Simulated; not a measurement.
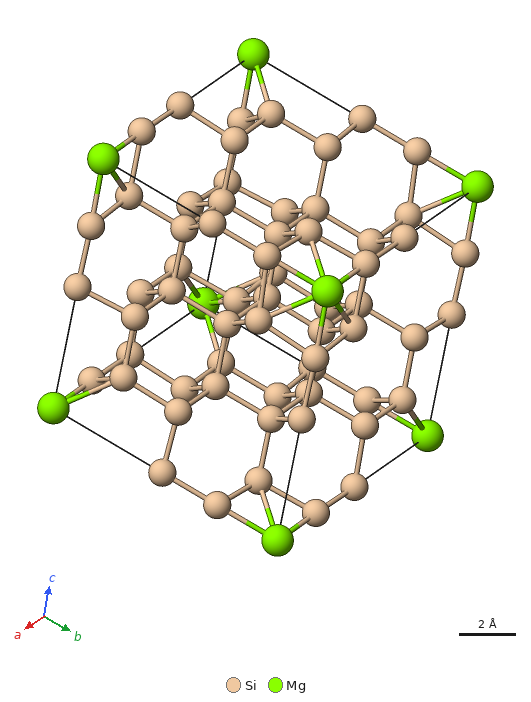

*The structure as given in the input (ball-and-stick view of the cell of the calculation, seen at an oblique angle).*

Near neighbours in the crystal (not all of them lie inside the picture): Si has 1 Mg at 2.48 to 2.78 Å and 4 Si at 2.30 to 2.47 Å; Si has 4 Si at 2.30 to 2.39 Å; Mg has 10 Si at 2.48 to 2.78 Å.

## MgSi32 (charge +1): geometry relaxation (part 1 of 3)

- system: MgSi32 (defect cell, 33 atoms in the cell, total charge +1)
- method: DFT PBEsol, scalar-relativistic, plane waves, PAW, spin-polarised

The structure derives from a Materials Project entry. It belongs to a series of runs on one base structure; here: Mg interstitial, charge +1, atoms relaxed at the host's cell.

Output:
```
Engine: dft, x86_64-unknown-linux-gnu
Pseudopotentials: kind: paw
Pseudopotential: Si, paw, valence charge 4, recommended cutoff 420 eV (normal), Si.paw
Pseudopotential: Mg, paw, valence charge 10, recommended cutoff 420 eV (normal), Mg.paw
Functional definition: PBEsol
  exchange = pbesol_x
  correlation = pbesol_c
Crystal: 33 atoms, lattice volume = 641.770 Å³
Basis set: ecut = 420 eV, 12527 PW (Γ), exchange–correlation on 128×128×128 points (8 copies of the dense FFT grid, shifted against one another)
Bands: 103, of which v1, the nominal top of the filled ones, is band 69 counted from 1 (68 counted from 0)
Symmetry: 1 space group operations
Space group: P1 (ITA 1), of the structure as read, at distance tolerance 8.6e-5 Å
Magnetic group: BNS 1.1 (UNI 1), of the structure as read, at distance tolerance 8.6e-5 Å
k-points: 14 of 27 (time reversal used)
Non-local potential: Si, projectors of the file, l = 0: 2, l = 1: 2, l = 2: 2
Non-local potential: Mg, projectors of the file, l = 0: 3, l = 1: 2, l = 2: 1
PAW form: soft (Blöchl's): semilocal exchange-correlation on the pseudo side does not see the compensation charge
PAW frozen core: Si, regenerated for the run's functional, and the local potential with it (the file was generated under x = pbe(κ = 0.804, μ = 0.2195149727645171), c = pbe(β = 0.06672455060314922))
PAW frozen core: Mg, regenerated for the run's functional, and the local potential with it (the file was generated under x = pbe(κ = 0.804, μ = 0.2195149727645171), c = pbe(β = 0.06672455060314922))
PAW one-centre angular grid: Si, 110 points (default); XC on 64 Gauss nodes
PAW one-centre angular grid: Mg, 110 points (default); XC on 64 Gauss nodes
Initial density: superposition of atomic densities (chi_scale 0.1, normalization cell, long waves kept (reshape's long-wave potential 0.09 eV rms))
Starting moments: Σ|m| = 1.001 μB on 11 of 33 sites
Initial wavefunctions: pseudopotential atomic-orbital guess
Functional: x = pbesol(κ = 0.804, μ = 0.12345679012345678), c = pbesol(β = 0.046)
SCF iter   1: F=—  HF=-21809.124218 eV  |F-HF|=—  |Δ(HF+E_count)|=         —  Δρ=2.35e-2 (↑2.26e-2 ↓2.35e-2)  dr2=1.49e1  dr2_m=2.42e-2  M=0.241 μB ∫|m|=0.267 μB  β_m=0.30  ethr=3.10e-3  ⟨swp⟩=6.7  Hψ=13954  notcnv=0  defer=196
preconditioner: auto → Kerker (q_TF=auto, 2.109 Å⁻¹)  [metal: Δε(μ)=0.006 eV  Ē_g=8.012 eV  σ=0.020 eV  W_gap=0.17  n_scr=86 (ndim 8)  ℏωp=16.6 eV  f_vac=0.000  D(μ)=10.45/eV (n_scr^D=54)]
spin=Collinear: Kerker preconditioning applied to the charge; magnetization (m = ρ↑ − ρ↓) channel mixes plain (no charge-response kernel on spin).
SCF iter   2: F=—  HF=-21807.502653 eV  |F-HF|=—  |Δ(HF+E_count)|=    1.62e0  Δρ=1.79e-2 (↑1.72e-2 ↓1.79e-2)  dr2=9.17e0  dr2_m=1.23e-2  M=0.218 μB ∫|m|=0.236 μB  β_m=0.30  ethr=3.10e-3  ⟨swp⟩=1.5  Hψ=3349  notcnv=0  defer=317
SCF iter   3: F=—  HF=-21804.981920 eV  |F-HF|=—  |Δ(HF+E_count)|=    2.52e0  Δρ=3.46e-3 (↑3.46e-3 ↓3.17e-3)  dr2=2.08e-1  dr2_m=6.76e-3  M=0.101 μB ∫|m|=0.129 μB  β_m=0.30  ethr=3.10e-3  ⟨swp⟩=3.1  Hψ=4240  notcnv=0  defer=317
SCF iter   4: F=—  HF=-21804.979641 eV  |F-HF|=—  |Δ(HF+E_count)|=   2.28e-3  Δρ=2.34e-3 (↑2.34e-3 ↓2.27e-3)  dr2=1.35e-1  dr2_m=3.48e-3  M=0.089 μB ∫|m|=0.110 μB  β_m=0.30  ethr=1.52e-4  ⟨swp⟩=2.2  Hψ=3046  notcnv=0  defer=778
SCF iter   5: F=—  HF=-21805.007186 eV  |F-HF|=—  |Δ(HF+E_count)|=   2.75e-2  Δρ=1.08e-3 (↑5.42e-4 ↓1.08e-3)  dr2=5.73e-3  dr2_m=1.80e-3  M=0.075 μB ∫|m|=0.092 μB  β_m=0.30  ethr=9.82e-5  ⟨swp⟩=2.1  Hψ=4218  notcnv=0  defer=778
SCF iter   6: F=—  HF=-21805.002447 eV  |F-HF|=—  |Δ(HF+E_count)|=   4.74e-3  Δρ=6.51e-4 (↑3.90e-4 ↓6.51e-4)  dr2=2.02e-3  dr2_m=9.41e-4  M=0.063 μB ∫|m|=0.077 μB  β_m=0.30  ethr=4.18e-6  ⟨swp⟩=2.0  Hψ=4634  notcnv=0  defer=778
SCF iter   7: F=—  HF=-21805.001170 eV  |F-HF|=—  |Δ(HF+E_count)|=   1.28e-3  Δρ=3.36e-4 (↑3.36e-4 ↓2.74e-4)  dr2=3.03e-4  dr2_m=4.95e-4  M=0.053 μB ∫|m|=0.064 μB  β_m=0.30  ethr=1.47e-6  ⟨swp⟩=2.1  Hψ=3969  notcnv=0  defer=778
Mixer restart at iter 7: flushing history
spin-set hold released at iteration 7 (site moments contracting): the magnetisation degrees of freedom join the quasi-Newton model from the next iteration; the mixer history was flushed
SCF iter   8: F=—  HF=-21805.001353 eV  |F-HF|=—  |Δ(HF+E_count)|=   1.83e-4  Δρ=2.38e-4 (↑2.38e-4 ↓2.06e-4)  dr2=2.02e-4  dr2_m=2.62e-4  M=0.045 μB ∫|m|=0.054 μB  β_m=0.65  ethr=2.21e-7  ⟨swp⟩=2.0  Hψ=2274  notcnv=0  defer=778
preconditioner: auto → Resta (q_TF=auto, 2.109 Å⁻¹)  ε∞=5.5  [insulator: Δε(μ)=0.037 eV  Ē_g=7.885 eV  σ=0.020 eV  W_gap=0.58  n_scr=86 (ndim 8)  ℏωp=16.6 eV  f_vac=0.000  D(μ)=10.85/eV (n_scr^D=54)  ε∞_Penn≈5.5]
spin=Collinear: Resta preconditioning applied to the charge; magnetization (m = ρ↑ − ρ↓) channel mixes plain (no charge-response kernel on spin).
SCF iter   9: F=—  HF=-21805.001651 eV  |F-HF|=—  |Δ(HF+E_count)|=   2.98e-4  Δρ=2.69e-5 (↑2.69e-5 ↓2.59e-5)  dr2=8.86e-6  dr2_m=2.88e-6  M=0.016 μB ∫|m|=0.019 μB  β_m=0.75  ethr=1.47e-7  ⟨swp⟩=2.0  Hψ=4035  notcnv=0  defer=778
SCF iter  10: F=—  HF=-21805.001665 eV  |F-HF|=—  |Δ(HF+E_count)|=   1.47e-5  Δρ=1.18e-5 (↑1.12e-5 ↓1.18e-5)  dr2=1.69e-6  dr2_m=6.14e-7  M=0.008 μB ∫|m|=0.010 μB  β_m=0.87  ethr=6.47e-9  ⟨swp⟩=18.6  Hψ=27877  notcnv=0
SCF iter  11: F=—  HF=-21805.001670 eV  |F-HF|=—  |Δ(HF+E_count)|=   4.61e-6  Δρ=3.20e-6 (↑3.20e-6 ↓3.05e-6)  dr2=2.64e-8  dr2_m=5.25e-8  M=0.002 μB ∫|m|=0.003 μB  β_m=0.94  ethr=1.23e-9  ⟨swp⟩=10.4  Hψ=20400  notcnv=0
SCF iter  12: F=-21805.001670 eV  HF=-21805.001670 eV  |F-HF|=3.04e-8  |Δ(HF+E_count)|=   3.49e-7  Δρ=1.27e-6 (↑1.27e-6 ↓1.18e-6)  dr2=2.15e-9  dr2_m=8.39e-9  M=0.001 μB ∫|m|=0.001 μB  ethr=1.93e-11  ⟨swp⟩=8.0  Hψ=15157  notcnv=0
WARN: the starting moments were not kept: the SCF closed with an absolute magnetisation of 1.2e-3 μB, where they sum to 1.001 μB in size (11 sites). That is at most 0.1 of that sum. Measured as dr2_m measures the in/out step, that magnetisation stands 9.1e-9 eV from none, at or under the dr2_threshold of 1.6e-5 eV: it is no larger than a step whose dr2_m would equal this threshold. The system may hold no moment; this SCF shows only that its start led to no more than that. To try another start: raise the starting moments (crystal.atoms[].spin, magnetization.per_species, magnetization.initial_magnetization, or on a non-collinear deck that types none of these the spinor_matrix: blocks that start its atoms; where the total moment is fixed, keep their sum and leave initial_magnetization as it is; typed ones take the place of any that the run laid by itself, positive ones on a crystal's lanthanoids without a Hubbard term where scf.initial_density.shell_occupations: [] is typed) or, if the notice of its spin-set hold's release reads "site moments contracting" or "site moments show no strong build", lengthen the hold (scf.mixing.spin_hold: { on: { confirm: 4 } }). Each may lead to a state that holds a moment. A second SCF, from the converged charge density, with the starting moments and any scf.initial_density.shell_occupations laid on it anew, would have followed, and was not run: the deck does not ask for one (magnetization.retry_lost_moments is false, the default). To let it run, set magnetization.retry_lost_moments: true and run the deck again, where that key's refused combinations let it; where memory then withholds it, that run's warning says so.
SCF 1 converged in 12 iterations: F = -21805.001670 eV  dr2 = 2.15e-9
  greatest PAW one-centre occupation: 1.000 electrons in one spin orbital (limit 2), on the Mg atom at site 32 (counted from 0), in its partial waves of l = 0
relax step   1: F+E_penalty+E_count = -21805.00167048 eV  Δ(F+E_penalty+E_count) = +0.000e0 eV  max|allowed force component| = 6.257e-1 eV/Å  Δτ_max = 0.0000 Å  (12 SCF iters, dr2 threshold 1.56e-5 eV, accepted)
Initial density: handed on by an earlier stage of this run
Starting moments: Σ|m| = 1.001 μB on 11 of 33 sites; this step starts from the density that it was given
Initial wavefunctions: those handed on with the density
iter 1 solved again at ethr=8.88e-6 eV; its pass at ethr=3.10e-3 eV (dr2=1.22e-2 eV) is discarded
SCF iter   1: F=—  HF=-21805.082430 eV  |F-HF|=—  |Δ(HF+E_count)|=         —  Δρ=7.22e-4 (↑7.10e-4 ↓7.22e-4)  dr2=1.40e-2  dr2_m=6.35e-6  M=0.001 μB ∫|m|=0.005 μB  β_m=0.30  ethr=8.88e-6  ⟨swp⟩=2.9  Hψ=8720  notcnv=0  defer=782
preconditioner: auto → Resta (q_TF=auto, 2.109 Å⁻¹)  ε∞=5.5  [insulator: Δε(μ)=0.089 eV  Ē_g=7.878 eV  σ=0.020 eV  W_gap=0.86  n_scr=86 (ndim 8)  ℏωp=16.6 eV  f_vac=0.000  D(μ)=12.91/eV (n_scr^D=78)  ε∞_Penn≈5.5]
spin=Collinear: Resta preconditioning applied to the charge; magnetization (m = ρ↑ − ρ↓) channel mixes plain (no charge-response kernel on spin).
SCF iter   2: F=—  HF=-21805.080550 eV  |F-HF|=—  |Δ(HF+E_count)|=   1.88e-3  Δρ=5.05e-4 (↑4.97e-4 ↓5.05e-4)  dr2=5.76e-3  dr2_m=3.56e-6  M=0.001 μB ∫|m|=0.004 μB  β_m=0.59  ethr=8.88e-6  ⟨swp⟩=1.0  Hψ=2102  notcnv=0  defer=782
SCF iter   3: F=—  HF=-21805.079133 eV  |F-HF|=—  |Δ(HF+E_count)|=   1.42e-3  Δρ=1.00e-4 (↑9.90e-5 ↓1.00e-4)  dr2=2.63e-4  dr2_m=1.36e-7  M=0.000 μB ∫|m|=0.001 μB  β_m=0.65  ethr=4.20e-6  ⟨swp⟩=2.7  Hψ=3973  notcnv=0  defer=782
SCF iter   4: F=-21805.079090 eV  HF=-21805.079090 eV  |F-HF|=1.59e-7  |Δ(HF+E_count)|=   4.32e-5  Δρ=1.36e-5 (↑1.36e-5 ↓1.32e-5)  dr2=4.40e-6  dr2_m=6.31e-9  M=0.000 μB ∫|m|=0.000 μB  ethr=1.79e-8  ⟨swp⟩=17.5  Hψ=28580  notcnv=0
the starting moments were not kept: the SCF closed with an absolute magnetisation of 3.0e-4 μB, where they sum to 1.001 μB in size (11 sites). That is at most 0.1 of that sum. Measured as dr2_m measures the in/out step, that magnetisation stands 7.9e-10 eV from none, at or under the dr2_threshold of 2.4e-5 eV: it is no larger than a step whose dr2_m would equal this threshold.
SCF 2 converged in 4 iterations: F = -21805.079090 eV  dr2 = 4.40e-6
relax step   2: F+E_penalty+E_count = -21805.07909040 eV  Δ(F+E_penalty+E_count) = -7.742e-2 eV  max|allowed force component| = 1.657e-1 eV/Å  Δτ_max = 0.0411 Å  (4 SCF iters, dr2 threshold 2.45e-5 eV, accepted)
SCF iter   1: F=—  HF=-21805.086555 eV  |F-HF|=—  |Δ(HF+E_count)|=         —  Δρ=3.82e-4 (↑3.55e-4 ↓3.82e-4)  dr2=3.16e-3  dr2_m=1.75e-5  M=0.000 μB ∫|m|=0.002 μB  β_m=0.30  ethr=2.56e-5  ⟨swp⟩=3.1  Hψ=5866  notcnv=0  defer=774
preconditioner: auto → Resta (q_TF=auto, 2.109 Å⁻¹)  ε∞=5.5  [insulator: Δε(μ)=0.095 eV  Ē_g=7.876 eV  σ=0.020 eV  W_gap=0.87  n_scr=86 (ndim 8)  ℏωp=16.6 eV  f_vac=0.000  D(μ)=12.94/eV (n_scr^D=78)  ε∞_Penn≈5.5]
spin=Collinear: Resta preconditioning applied to the charge; magnetization (m = ρ↑ − ρ↓) channel mixes plain (no charge-response kernel on spin).
SCF iter   2: F=—  HF=-21805.086198 eV  |F-HF|=—  |Δ(HF+E_count)|=   3.57e-4  Δρ=2.75e-4 (↑2.57e-4 ↓2.75e-4)  dr2=1.51e-3  dr2_m=8.65e-6  M=0.000 μB ∫|m|=0.002 μB  β_m=0.65  ethr=2.31e-6  ⟨swp⟩=1.0  Hψ=3332  notcnv=0  defer=774
SCF iter   3: F=—  HF=-21805.086056 eV  |F-HF|=—  |Δ(HF+E_count)|=   1.43e-4  Δρ=2.54e-5 (↑2.54e-5 ↓2.52e-5)  dr2=1.28e-5  dr2_m=2.27e-8  M=0.000 μB ∫|m|=0.000 μB  β_m=0.77  ethr=1.10e-6  ⟨swp⟩=2.1  Hψ=3363  notcnv=0  defer=774
SCF iter   4: F=-21805.086057 eV  HF=-21805.086058 eV  |F-HF|=9.39e-8  |Δ(HF+E_count)|=   1.90e-6  Δρ=4.77e-6 (↑4.77e-6 ↓4.54e-6)  dr2=6.02e-7  dr2_m=1.28e-9  M=0.000 μB ∫|m|=0.000 μB  ethr=1.25e-9  ⟨swp⟩=16.9  Hψ=25228  notcnv=0
the starting moments were not kept: the SCF closed with an absolute magnetisation of 1.0e-4 μB, where they sum to 1.001 μB in size (11 sites). That is at most 0.1 of that sum. Measured as dr2_m measures the in/out step, that magnetisation stands 1.5e-10 eV from none, at or under the dr2_threshold of 1.7e-6 eV: it is no larger than a step whose dr2_m would equal this threshold.
SCF 3 converged in 4 iterations: F = -21805.086057 eV  dr2 = 6.02e-7
relax step   3: F+E_penalty+E_count = -21805.08605745 eV  Δ(F+E_penalty+E_count) = -6.967e-3 eV  max|allowed force component| = 1.403e-2 eV/Å  Δτ_max = 0.0232 Å  (4 SCF iters, dr2 threshold 1.72e-6 eV, accepted)
iter 1 solved again at ethr=4.40e-10 eV; its pass at ethr=3.10e-3 eV (dr2=6.03e-7 eV) is discarded
SCF iter   1: F=—  HF=-21805.086058 eV  |F-HF|=—  |Δ(HF+E_count)|=         —  Δρ=4.77e-6 (↑4.77e-6 ↓4.54e-6)  dr2=6.03e-7  dr2_m=1.28e-9  M=0.000 μB ∫|m|=0.000 μB  β_m=0.30  ethr=4.40e-10  ⟨swp⟩=1.0  Hψ=6888  notcnv=0
preconditioner: auto → Resta (q_TF=auto, 2.109 Å⁻¹)  ε∞=5.5  [insulator: Δε(μ)=0.095 eV  Ē_g=7.875 eV  σ=0.020 eV  W_gap=0.87  n_scr=86 (ndim 8)  ℏωp=16.6 eV  f_vac=0.000  D(μ)=12.94/eV (n_scr^D=78)  ε∞_Penn≈5.5]
spin=Collinear: Resta preconditioning applied to the charge; magnetization (m = ρ↑ − ρ↓) channel mixes plain (no charge-response kernel on spin).
SCF iter   2: F=—  HF=-21805.086058 eV  |F-HF|=—  |Δ(HF+E_count)|=   6.67e-9  Δρ=3.57e-6 (↑3.57e-6 ↓3.42e-6)  dr2=3.16e-7  dr2_m=7.50e-10  M=0.000 μB ∫|m|=0.000 μB  β_m=0.65  ethr=4.40e-10  ⟨swp⟩=1.0  Hψ=2110  notcnv=0
SCF iter   3: F=-21805.086058 eV  HF=-21805.086058 eV  |F-HF|=2.05e-9  |Δ(HF+E_count)|=   4.96e-8  Δρ=4.72e-7 (↑4.43e-7 ↓4.72e-7)  dr2=6.26e-9  dr2_m=2.08e-11  M=0.000 μB ∫|m|=0.000 μB  ethr=7.30e-11  ⟨swp⟩=6.2  Hψ=16148  notcnv=0
the starting moments were not kept: the SCF closed with an absolute magnetisation of 1.7e-5 μB, where they sum to 1.001 μB in size (11 sites). That is at most 0.1 of that sum. Measured as dr2_m measures the in/out step, that magnetisation stands 3.1e-12 eV from none, at or under the dr2_threshold of 1.0e-7 eV: it is no larger than a step whose dr2_m would equal this threshold.
SCF 4 converged in 3 iterations: F = -21805.086058 eV  dr2 = 6.26e-9
relax step   4: F+E_penalty+E_count = -21805.08605760 eV  Δ(F+E_penalty+E_count) = -1.523e-7 eV  max|allowed force component| = 1.388e-2 eV/Å  Δτ_max = 0.0000 Å  (3 SCF iters, accepted)
```

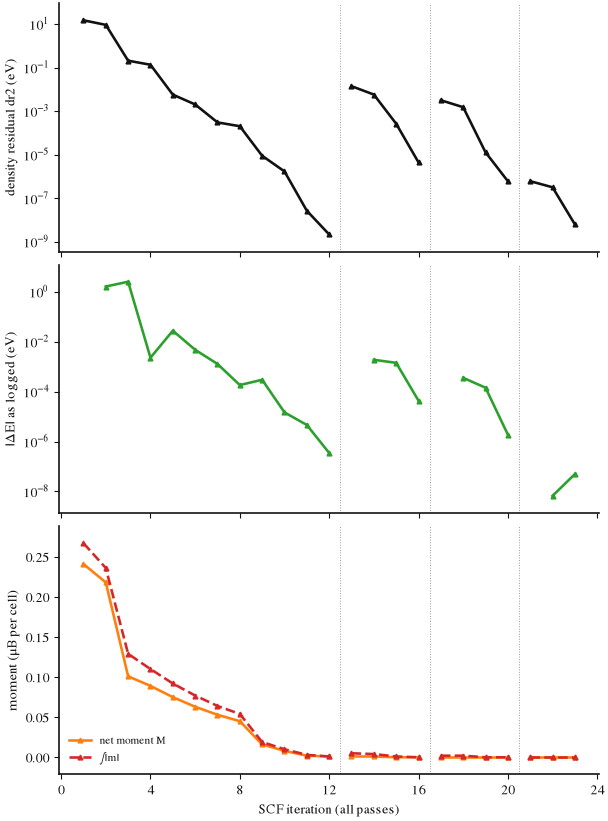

*Convergence of the self-consistent field: density residual dr2, size of the energy change and magnetic moment against the SCF iteration. The dotted lines part the SCF passes of the relaxation: geometry steps, rejected trials and re-solves on a re-selected basis.*

The passes take 12, 4, 4 and 3 iterations. The net moment goes from 0.2 to 0.0 μB per cell, and ∫|m| falls to zero.

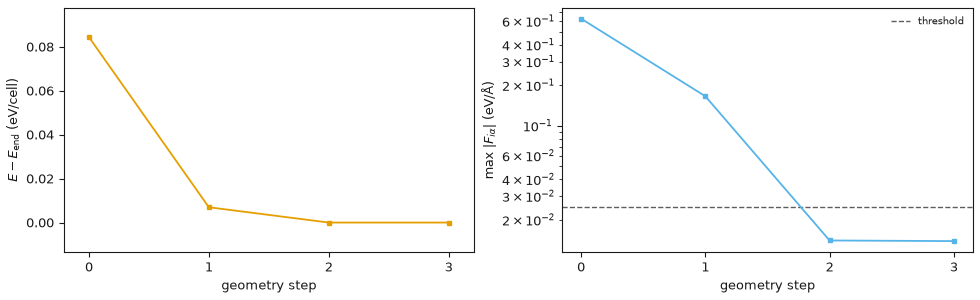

*Progress of the relaxation, step by step (the first geometry is step 0 here and step 1 in the log).*

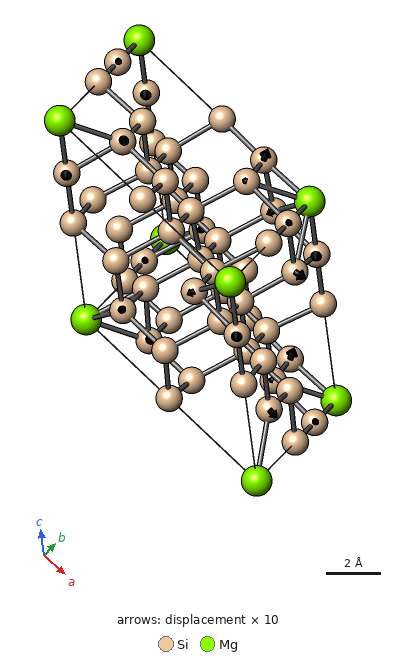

*The starting structure with the displacements as black arrows, magnified 10 times (ball-and-stick view of the cell of the calculation, seen slightly off an axis).*

The largest move is that of Si30, 0.054 Å. Largest moves by element: Si 0.054 Å, Mg 0.010 Å. The lattice vectors keep their values. Distances before and after: Si14–Si30 2.389 → 2.338 Å, Si1–Si19 2.388 → 2.429 Å, Si11–Si30 2.466 → 2.429 Å, Si8–Si25 2.301 → 2.338 Å. Among the angles that change: Si17–Si1–Si25 109.0° → 112.0°, Si19–Si1–Si27 109.0° → 106.8°, Si1–Si25–Si9 112.6° → 114.8°. Over 3 geometry steps the energy falls by 84.4 meV per cell of the calculation. Largest force component: 0.63 eV/Å at the start, 0.014 eV/Å at the end. (Atoms are counted from 1 in the order of the input.)

```
SCF converged after 3 iterations
Magnetization: 0.0000 μB (68.5000 up, 68.5000 down)
Absolute magnetization: 0.0000 μB (∫|ρ↑−ρ↓|, with the PAW one-centre terms)
Spin contamination: 0.0000 ħ² per cell (⟨S²⟩ above its minimum at these occupations)
```

The PBEsol relaxation behind this (33 atoms in its input) took 5.3 min of wall time on 4 threads of Intel Xeon at 2.7 GHz, with a peak memory of 2.5 GiB. Command: `dft run input.yaml --threads 4 --pin off --max-ram 8192MiB --backend cpu --events-out ev --progress --plain --runs-dir out`. The machine was shared, so the time is rough. The program was a development build.
